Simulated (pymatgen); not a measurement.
# Which form of MgB₂C₂?

MgB₂C₂ is shown here in two structures: orthorhombic Pnnm with a = 4.615 Å, b = 7.179 Å and c = 2.765 Å, and orthorhombic Cmce with a = 10.882 Å, b = 9.430 Å and c = 7.407 Å; both cells were computed by DFT. Both are simulations from the crystal structure: Cu Kα₁ radiation (1.5406 Å), from 10° to 45°, kinematic theory, B factors of 0.8 to 0.9 Å². Lines under 2 % of the strongest are left out.

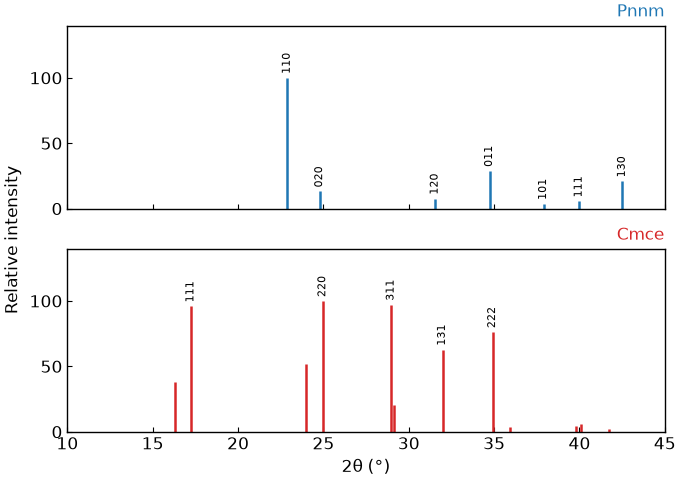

A line at 22.89° (100 %) points to Pnnm: Cmce has none within 0.6° of it. A line at 28.97° (97 %) points to Cmce: Pnnm has none within 0.6° of it. The Pnnm form takes 9.2 Å³ an atom, the Cmce form 9.5 Å³. The simulation doesn't tell which of the two is stable.

What the underlying runs cost (pymatgen, X-ray powder pattern, MgB2C2): 2 runs, 1.6 s each, on 1 thread of Arm Neoverse V1, shared host.
